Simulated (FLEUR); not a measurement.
**GaGe: 7 runs along one coordinate**

System: GaGe (F-43m, 2 atoms in the cell).
Method: Kohn-Sham DFT of a periodic cell, PBEsol, all-electron, no spin polarisation (FLEUR MaX-R8.1 (later development tree)).

The 7 runs differ only in the geometry, by an even scaling of the cell at fixed fractional positions. The structure derives from a Materials Project entry.

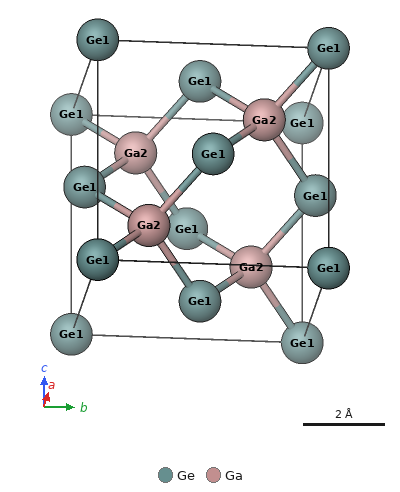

Figure 1. The structure of run 4 (ball-and-stick view of the cell 4 times as large as that of the calculation, set on its symmetry axes, seen at an oblique angle; atoms are numbered from 1 in the order of the input). An atom can appear more than once, as a periodic image.

## Input of run 4
```
<?xml version="1.0" encoding="UTF-8" standalone="no"?>
<fleurInput fleurInputVersion="0.39">
   <comment>
      GaGe                                                                                                
   </comment>
   <calculationSetup>
      <cutoffs Kmax="4.6" Gmax="14.3" GmaxXC="14.3" numbands="0"/>
      <scfLoop itmax="60" minDistance="0.00001" maxIterBroyd="15" imix="Anderson" alpha="0.05" precondParam="0.0" spinf="2.0" sdNocoIR="T"/>
      <coreElectrons ctail="T" frcor="F" kcrel="0" coretail_lmax="0"/>
      <xcFunctional name="PBEs" relativisticCorrections="F"/>
      <magnetism jspins="1"/>
      <soc l_soc="F" theta="0.0" phi="0.0" spav="F"/>
      <expertModes spex="0" secvar="F"/>
      <geometryOptimization l_f="T" forcealpha="1.0" forcemix="BFGS" epsdisp="0.0005" epsforce="0.0002"/>
      <ldaU l_linMix="F" mixParam="0.05" spinf="1.0"/>
   </calculationSetup>
   <cell>
      <bzIntegration valenceElectrons="43.0" mode="hist" fermiSmearingEnergy="0.00183747">
         <kPointListSelection listName="default-1"/>
         <!-- k-points included here -->
         <xi:include xmlns:xi="http://www.w3.org/2001/XInclude" href="kpts.xml"> </xi:include>
      </bzIntegration>
      <!-- symmetry operations included here -->
      <xi:include xmlns:xi="http://www.w3.org/2001/XInclude" href="sym.xml"> </xi:include>
      <bulkLattice scale="1.0">
         <bravaisMatrix>
            <row-1>    0.0000000000000000     5.4761315118153622     5.4761315118153622</row-1>
            <row-2>    5.4761315118153622     0.0000000000000000     5.4761315118153622</row-2>
            <row-3>    5.4761315118153622     5.4761315118153622     0.0000000000000000</row-3>
         </bravaisMatrix>
      </bulkLattice>
   </cell>
   <atomSpecies>
      <species name="Germanium (Ge)" element="Ge" atomicNumber="32">
         <mtSphere radius="2.13" gridPoints="727" logIncrement="0.017"/>
         <atomicCutoffs lmax="9" lnonsphr="9"/>
         <electronConfig flipSpins="F">
            <coreConfig>(1s1/2) (2s1/2) (2p1/2) (2p3/2)</coreConfig>
            <valenceConfig>(3s1/2) (3p1/2) (3p3/2) (4s1/2) (3d3/2) (3d5/2) (4p1/2) (4p3/2)</valenceConfig>
            <stateOccupation state="(4p1/2)" spinUp="0.333333" spinDown="0.333333"/>
            <stateOccupation state="(4p3/2)" spinUp="0.666667" spinDown="0.666667"/>
         </electronConfig>
         <energyParameters s="4" p="4" d="3" f="4"/>
         <lo type="SCLO" l="0" n="3" eDeriv="0"/>
         <lo type="SCLO" l="1" n="3" eDeriv="0"/>
         <lo type="SCLO" l="1" n="3" eDeriv="1"/>
         <lo type="HELO" l="2" n="4" eDeriv="0"/>
         <lo type="HELO" l="2" n="4" eDeriv="1"/>
         <lo type="SCLO" l="3" n="4" eDeriv="2"/>
      </species>
      <species name="Gallium (Ga)" element="Ga" atomicNumber="31">
         <mtSphere radius="2.13" gridPoints="727" logIncrement="0.017"/>
         <atomicCutoffs lmax="9" lnonsphr="9"/>
         <electronConfig flipSpins="F">
            <coreConfig>(1s1/2) (2s1/2) (2p1/2) (2p3/2)</coreConfig>
            <valenceConfig>(3s1/2) (3p1/2) (3p3/2) (4s1/2) (3d3/2) (3d5/2) (4p1/2) (4p3/2)</valenceConfig>
            <stateOccupation state="(4p1/2)" spinUp="0.166667" spinDown="0.166667"/>
            <stateOccupation state="(4p3/2)" spinUp="0.333333" spinDown="0.333333"/>
         </electronConfig>
         <energyParameters s="4" p="4" d="3" f="4"/>
         <lo type="SCLO" l="0" n="3" eDeriv="0"/>
         <lo type="SCLO" l="1" n="3" eDeriv="0"/>
         <lo type="SCLO" l="1" n="3" eDeriv="1"/>
         <lo type="HELO" l="2" n="4" eDeriv="0"/>
         <lo type="HELO" l="2" n="4" eDeriv="1"/>
         <lo type="SCLO" l="3" n="4" eDeriv="2"/>
      </species>
   </atomSpecies>
   <atomGroups>
      <atomGroup species="Germanium (Ge)">
         <relPos label="                   1">.0000000000 .0000000000 .0000000000</relPos>
         <force calculate="T" relaxXYZ="TTT"/>
      </atomGroup>
      <atomGroup species="Gallium (Ga)">
         <relPos label="                   2">1.000/4.000 1.000/4.000 1.000/4.000</relPos>
         <force calculate="T" relaxXYZ="TTT"/>
      </atomGroup>
   </atomGroups>
   <output dos="F" band="F" slice="F">
      <checks vchk="F" cdinf="F"/>
      <bandDOS minEnergy="-.5*Htr" maxEnergy="0.5*Htr" sigma="0.015" storeEVData="T"/>
      <vacuumDOS vacdos="F" integ="F" star="F" nstars="0" locx1="0.0" locy1="0.0" locx2="0.0" locy2="0.0" nstm="0" tworkf="0.0"/>
      <unfoldingBand unfoldBand="F" supercellX="1" supercellY="1" supercellZ="1"/>
      <plotting iplot="0" polar="F">
         <plot TwoD="T" vec1="  1.0  0.0  0.0" vec2="  0.0  1.0  0.0" vec3="  0.0  0.0  1.0" zero="  0.0  0.0  0.0" file="plot"/>
      </plotting>
      <chargeDensitySlicing numkpt="0" minEigenval="0.0" maxEigenval="0.0" nnne="0" pallst="F"/>
      <specialOutput eonly="F"/>
      <moessbauerParams electricFieldGradient="T" isomerShift="T" coreHyperfine="T" valenceHyperfine="T"/>
      <magneticCircularDichroism mcd="F" energyLo="-10.0" energyUp="0.0"/>
   </output>
  <!-- We include the file relax.xml here to enable relaxations (see documentation) -->
  <xi:include xmlns:xi="http://www.w3.org/2001/XInclude" href="relax.xml"> <xi:fallback/> </xi:include>
</fleurInput>
```

Command:
```bash
inpgen -f crystal.txt -profile fastHighL; fleur_MPI
```

Run 5 has the same physical settings and fractional positions; its lattice vectors (Å) are:
```
   0.000000    2.917036    2.917036
   2.917036    0.000000    2.917036
   2.917036    2.917036    0.000000
```

## Results, with one run withheld

```csv
run,volume per atom (Å³),"free energy per atom, from the lowest run given (meV)"
1,22.875,0.69
2,23.361,0.00
3,23.848,2.80
4,24.335,8.70
5,24.821,?
6,25.308,28.27
7,25.795,41.34
```

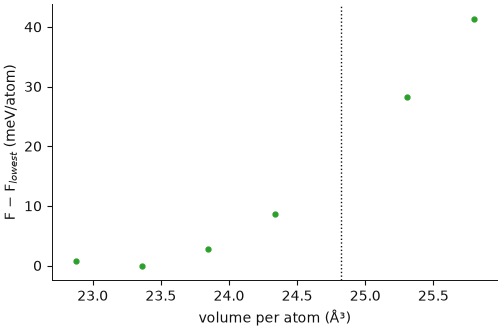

Figure 2. Free energy per atom of the runs given; the dotted line marks run 5.

Estimate the energy of run 5 from the others.

A cubic polynomial in V^(−2/3) (the Birch–Murnaghan form), fitted to the 6 runs given, misses them by under 0.01 meV per atom. With x = V^(−2/3) − 0.11947 Å⁻², it reads F = 7.0021 − 4145.5 x + 5.8803e+05 x² + 2.8499e+06 x³ (meV per atom). At run 5 it gives 17.29 meV per atom, and the run itself gives 17.28. The fit has its minimum at 23.207 Å³ per atom, where V d²F/dV² gives 57.2 GPa: the bulk modulus at this level, since symmetry fixes the shape and the positions.

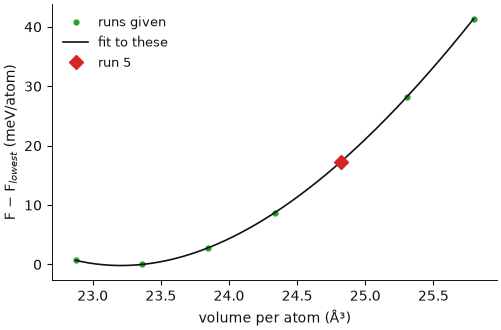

Figure 3. The fit and the withheld run.

## Output (run 5)
```
Welcome to FLEUR        (www.flapw.de)
      MaX-Release 8.1          (www.max-centre.eu)

 ========== k-point set info ==========
 Selected k-point list: default-1
 k-point list type: mesh
 8 x 8 x 8
 Number of k points: 29

 ------------Calculation Setup---------------------------
 Number of MPI-tasks      :            1
 Number of PE/node        :            1
 Number of OMP-threads    :            1
 Most efficient MPI parallelization for:
           1          29
 Additional eigenvalue parallelization possible
 Number of basis functions:          652
 Approximate size of matrices (H+S) per k-point:         0.013 GB
 --------------------------------------------------------

 Iteration:     1   Distance:       5.07457601 me/bohr^3

 Iteration:     2   Distance:       4.63527214 me/bohr^3

 Iteration:     3   Distance:       2.52385853 me/bohr^3

 Iteration:     4   Distance:       0.61645340 me/bohr^3

 Iteration:     5   Distance:       0.51095832 me/bohr^3

 Iteration:     6   Distance:       0.13375956 me/bohr^3

 Iteration:     7   Distance:       0.05963646 me/bohr^3

 Iteration:     8   Distance:       0.03131774 me/bohr^3

 Iteration:     9   Distance:       0.00479892 me/bohr^3

 Iteration:    10   Distance:       0.00373130 me/bohr^3

 Iteration:    11   Distance:       0.00042304 me/bohr^3

 Iteration:    12   Distance:       0.00008544 me/bohr^3

 Iteration:    13   Distance:       0.00007329 me/bohr^3

 Iteration:    14   Distance:       0.00000392 me/bohr^3

 ********************************************************************
 Run finished successfully
 Stop message:
   all done
 ********************************************************************
```

Wall-clock times with 2 atoms in the input: PBEsol equation of state (6 runs), 2.7 to 3.3 min each; PBEsol single point, 4.3 min. They ran on one thread of Intel Xeon at 2.5 GHz (Skylake/Cascade Lake). Each time covers all that its run computed. The hosts were shared with other jobs.
